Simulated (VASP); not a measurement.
# Bands of CdS along high-symmetry lines, by element

Hawleyite (CdS) in the cubic space group F4̄3m, with a = 5.910 Å. Calculated in VASP with the LDA functional (7 × 7 × 7 k-points). The size of the dots shows how much of each state lies on each element, as shares of the weight projected on atoms.

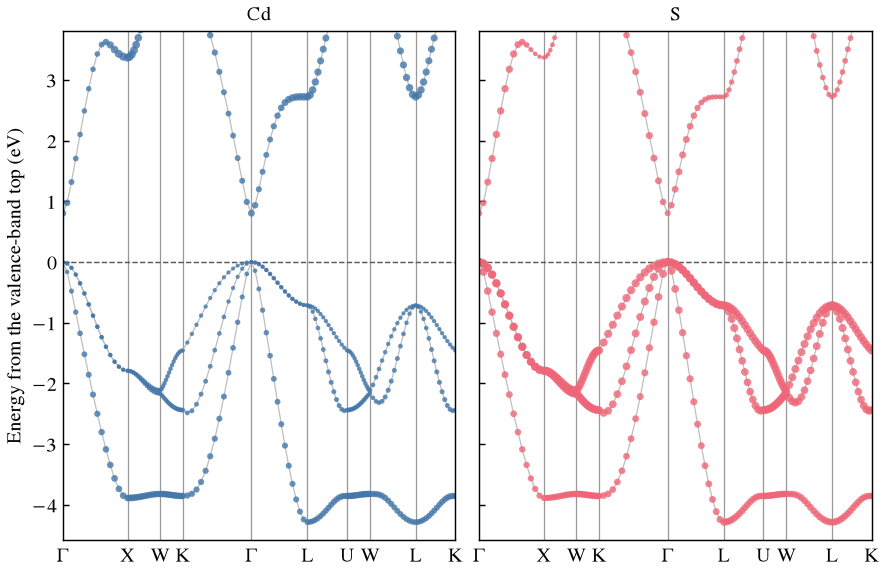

At the valence-band top, at Γ, 80 % of the weight lies on S and 20 % on Cd. At the conduction-band bottom, at Γ, 56 % of the weight lies on Cd and 44 % on S. Both band edges lie at Γ on this path. The smallest gap on the path, 0.80 eV, is a vertical one to within 0.01 eV. Gaps from LDA tend to fall short of measured ones, often by a third or more. Spin–orbit coupling isn't included.

Run time: 22 s on 2 MPI ranks of AMD EPYC 9R45 (Zen 5), shared host (VASP, SCF and bands, LDA, CdS, 2 atoms, k-mesh 7×7×7, cutoff 400 eV).
